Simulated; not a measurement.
# Single-point calculation, with input and output: BiO

The run: single-point calculation of BiO (R3m, 2 atoms in the cell). Method and program: DFT PBE, scalar-relativistic, plane waves, PAW, no spin polarisation.

The structure derives from a Materials Project entry. It belongs to a series of runs on one base structure; here: input drawn at random. Figures and captions count atoms from 1; the log counts them from 0 in places.

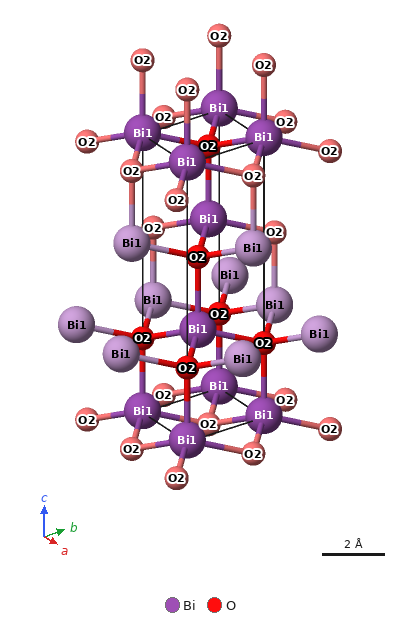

**Figure 1.** The structure (ball-and-stick view of the cell 3 times as large as that of the calculation, set on its symmetry axes, seen slightly off an axis; neighbours outside the cell are drawn fainter; atoms are numbered from 1 in the order of the input).

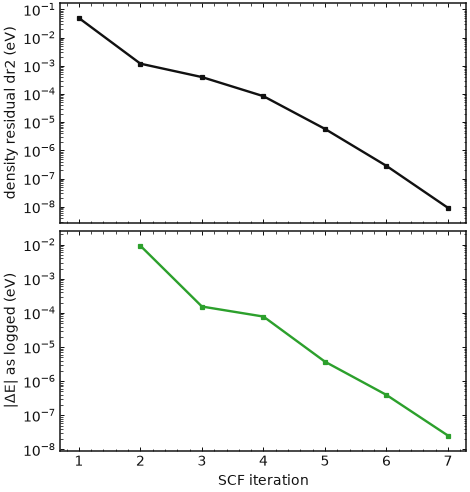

**Figure 2.** Convergence of the self-consistent field: density residual dr2 and size of the energy change against the SCF iteration. The residual falls at every step.

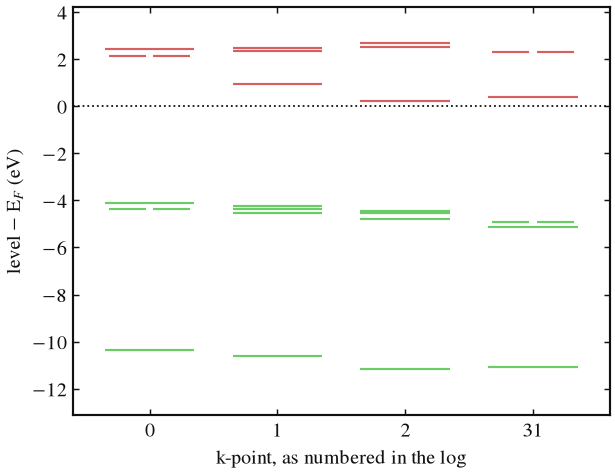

**Figure 3.** Kohn–Sham levels near the Fermi level (dotted) at the few k-points that the log prints; levels within 0.02 eV of each other stand side by side. The system is metallic on the full mesh.

The input and output of the run follow.

**Input**
```yaml
crystal:
  lattice:
    - [1.9998985427, 1.154641962, 3.1223286876]
    - [-1.9998985427, 1.154641962, 3.1223286876]
    - [0.0, -2.309283924, 3.1223286876]
  atoms:
    - { symbol: Bi, position: [0.007272, 0.007272, 0.007272] }
    - { symbol: O, position: [0.267728, 0.267728, 0.267728] }
basis:
  ecutwfc: 430
kpoints:
  mp_grid: { grid: [6, 6, 6] }
hamiltonian:
  xc: pbe
scf:
  occupations: { method: gaussian, width: 0.1 }
  max_iter: 20
output:
  forces: true
  stress: true
  eigenvalues: true
```

Run as:
```bash
dft run input.yaml --threads 1 --pin off --max-ram 1331MiB --backend cpu --events-out ev --progress --plain --runs-dir out
```

**The program's output**
```
Engine: dft, x86_64-unknown-linux-gnu
Pseudopotentials: kind: paw
Pseudopotential: Bi, paw, valence charge 15, recommended cutoff 420 eV (normal), Bi.paw
Pseudopotential: O, paw, valence charge 6, recommended cutoff 420 eV (normal), O.paw
Functional definition: PBE
  parameter kappa = 0.804
  parameter beta = 0.06672455060314922
  exchange = pbe_x(kappa = kappa, mu = beta*pi^2/3)
  correlation = pbe_c(beta = beta)
Crystal: 2 atoms, lattice volume = 43.260 Å³
Basis set: ecut = 430 eV, 887 PW (Γ), exchange–correlation on 54×54×54 points (8 copies of the dense FFT grid, shifted against one another)
Bands: 15, of which v1, the nominal top of the filled ones, is band 11 counted from 1 (10 counted from 0)
Symmetry: 6 space group operations
Space group: R3m (ITA 160), of the structure as read, at distance tolerance 3.5e-5 Å
k-points: 32 of 216 (time reversal used)
Non-local potential: Bi, projectors of the file, l = 0: 2, l = 1: 2, l = 2: 2, l = 3: 2
Non-local potential: O, projectors of the file, l = 0: 2, l = 1: 2, l = 2: 1
PAW form: soft (Blöchl's): semilocal exchange-correlation on the pseudo side does not see the compensation charge
PAW one-centre angular grid: Bi, 590 points (default); XC on 64 Gauss nodes
PAW one-centre angular grid: O, 110 points (default); XC on 64 Gauss nodes
Initial density: superposition of atomic densities (neutral atoms: chi_scale 0, normalization atom), corrected by the library's trained network
Initial wavefunctions: pseudopotential atomic-orbital guess
Functional: x = pbe(κ = 0.804, μ = 0.2195149727645171), c = pbe(β = 0.06672455060314922)
SCF iter   1: F=—  HF=-12962.530298 eV  |F-HF|=—  |Δ(HF+E_count)|=         —  Δρ=9.55e-3  dr2=4.96e-2  ethr=1.77e-3  ⟨swp⟩=5.8  Hψ=2513  notcnv=0
preconditioner: auto → LDOS  [metal: Δε(μ)=0.051 eV  Ē_g=20.139 eV  σ=0.100 eV  W_gap=0.28  n_scr=14 (ndim 8)  ℏωp=25.9 eV  f_vac=0.027  D(μ)=1.10/eV (n_scr^D=8)  β→1.0]
SCF iter   2: F=—  HF=-12962.520998 eV  |F-HF|=—  |Δ(HF+E_count)|=   9.30e-3  Δρ=2.04e-3  dr2=1.19e-3  ethr=2.36e-4  ⟨swp⟩=1.6  Hψ=774  notcnv=0
SCF iter   3: F=—  HF=-12962.520844 eV  |F-HF|=—  |Δ(HF+E_count)|=   1.54e-4  Δρ=9.34e-4  dr2=3.98e-4  ethr=5.67e-6  ⟨swp⟩=2.0  Hψ=811  notcnv=0
SCF iter   4: F=—  HF=-12962.520765 eV  |F-HF|=—  |Δ(HF+E_count)|=   7.83e-5  Δρ=4.51e-4  dr2=8.36e-5  ethr=1.90e-6  ⟨swp⟩=2.0  Hψ=641  notcnv=0
SCF iter   5: F=—  HF=-12962.520762 eV  |F-HF|=—  |Δ(HF+E_count)|=   3.73e-6  Δρ=1.00e-4  dr2=5.77e-6  ethr=3.98e-7  ⟨swp⟩=2.3  Hψ=754  notcnv=0
SCF iter   6: F=—  HF=-12962.520761 eV  |F-HF|=—  |Δ(HF+E_count)|=   3.95e-7  Δρ=2.35e-5  dr2=2.81e-7  ethr=2.75e-8  ⟨swp⟩=2.1  Hψ=812  notcnv=0
SCF iter   7: F=-12962.520761 eV  HF=-12962.520761 eV  |F-HF|=1.18e-8  |Δ(HF+E_count)|=   2.54e-8  Δρ=4.80e-6  dr2=9.13e-9  ethr=4.76e-10  ⟨swp⟩=6.3  Hψ=2369  notcnv=0
SCF 1 converged in 7 iterations: F = -12962.520761 eV  dr2 = 9.13e-9
  greatest PAW one-centre occupation: 0.990 electrons in one spin orbital (limit 2), on the Bi atom at site 0 (counted from 0), in its partial waves of l = 2
SCF converged after 7 iterations
Free energy (F): -12962.520761 eV
Harris-Foulkes:  -12962.520761 eV  (|F-HF|=1.18e-8)
Internal energy: -12962.514632 eV  (E = F + TS)
E sigma→0 (E₀):  -12962.517697 eV
Entropy (-TS):   -0.006129 eV (-3.065 meV/atom)
Fermi energy:    9.976467 eV
--- Per-component energies (eV) ---
  E_band       = -118.086336
  E_kinetic    = 473.821728
  E_local      = -1893.071023  (includes V_loc(G=0)·N_el)
  E_nonlocal   = 610.374714
  E_hartree    = 624.795141
  E_xc         = -225.233186
  E_vxc        = -238.299659  (∫ρ·V_xc dr)
  E_paw        = -10819.820009  (= ΣΔE_a)
  E_vpaw       = -320.504390  (= ΣTr[D̂ρ^β])
  E_aug_tail   = 0.001740  (compensation charges beyond the density's cutoff)
  E_ewald      = -1733.383738
  E_smearing   = -0.006129  (= −TS)
  E_closure    = -0.000000  (closes the sum)
  Σ components = -12962.520761   (vs F -12962.520761, Δ=0.00e0)
--- Forces (eV/Å), atoms counted from 1 ---
  atom   1  Bi     0.00000000     0.00000000     0.05216507
  atom   2  O     -0.00000000    -0.00000000    -0.05216444
  max |Σ_I F_I| component: 6.23e-7 eV/Å
--- Stress (GPa, compression-positive) ---
        0.541101       0.000000      -0.000000
        0.000000       0.541101       0.000000
       -0.000000       0.000000       0.390324
  P = ⅓ Tr σ = 0.4908 GPa (4.908 kbar)
--- Band table (eV; the first three rows and the last of 32) ---
  k-point 0: bands = ["-13.8918", "-13.8918", "-13.8747", "-13.8528", "-13.8528", "-9.6877", "-0.3619", "5.6007", "5.6007", "5.8522", "12.0909", "12.0909", "12.3903", "15.3406", "19.9035"]
  k-point 1: bands = ["-13.9072", "-13.8859", "-13.8699", "-13.8521", "-13.8499", "-9.5325", "-0.6248", "5.4593", "5.6234", "5.7254", "10.9044", "12.3175", "12.4358", "16.8508", "19.2257"]
  k-point 2: bands = ["-13.9398", "-13.8817", "-13.8701", "-13.8428", "-13.8321", "-9.1917", "-1.1868", "5.2021", "5.4472", "5.5120", "10.1804", "12.4893", "12.6763", "16.7906", "18.8834"]
  k-point 31: bands = ["-13.9604", "-13.8818", "-13.8818", "-13.8235", "-13.8235", "-8.9612", "-1.0970", "4.8295", "5.0765", "5.0765", "10.3732", "12.2756", "12.2756", "16.3004", "19.6476"]
```

**Summary**

```csv
quantity,value
outcome,converged
space group (tolerance 0.01 Å),R3m (160)
electrons treated,21
free energy,−12962.5208 eV
Fermi energy,9.976 eV
gap on the k-point mesh,none (metallic)
pressure,0.49 GPa
largest force (length of the vector),0.052 eV/Å
hardware,"1 thread of an x86-64 CPU, shared host"
wall time,4.5 s
peak memory,0.32 GiB
```

**Remarks**

Spin–orbit coupling is left out, which matters for Bi. The cell holds an odd number of electrons but the run has no spin polarisation, so it comes out as a metal.
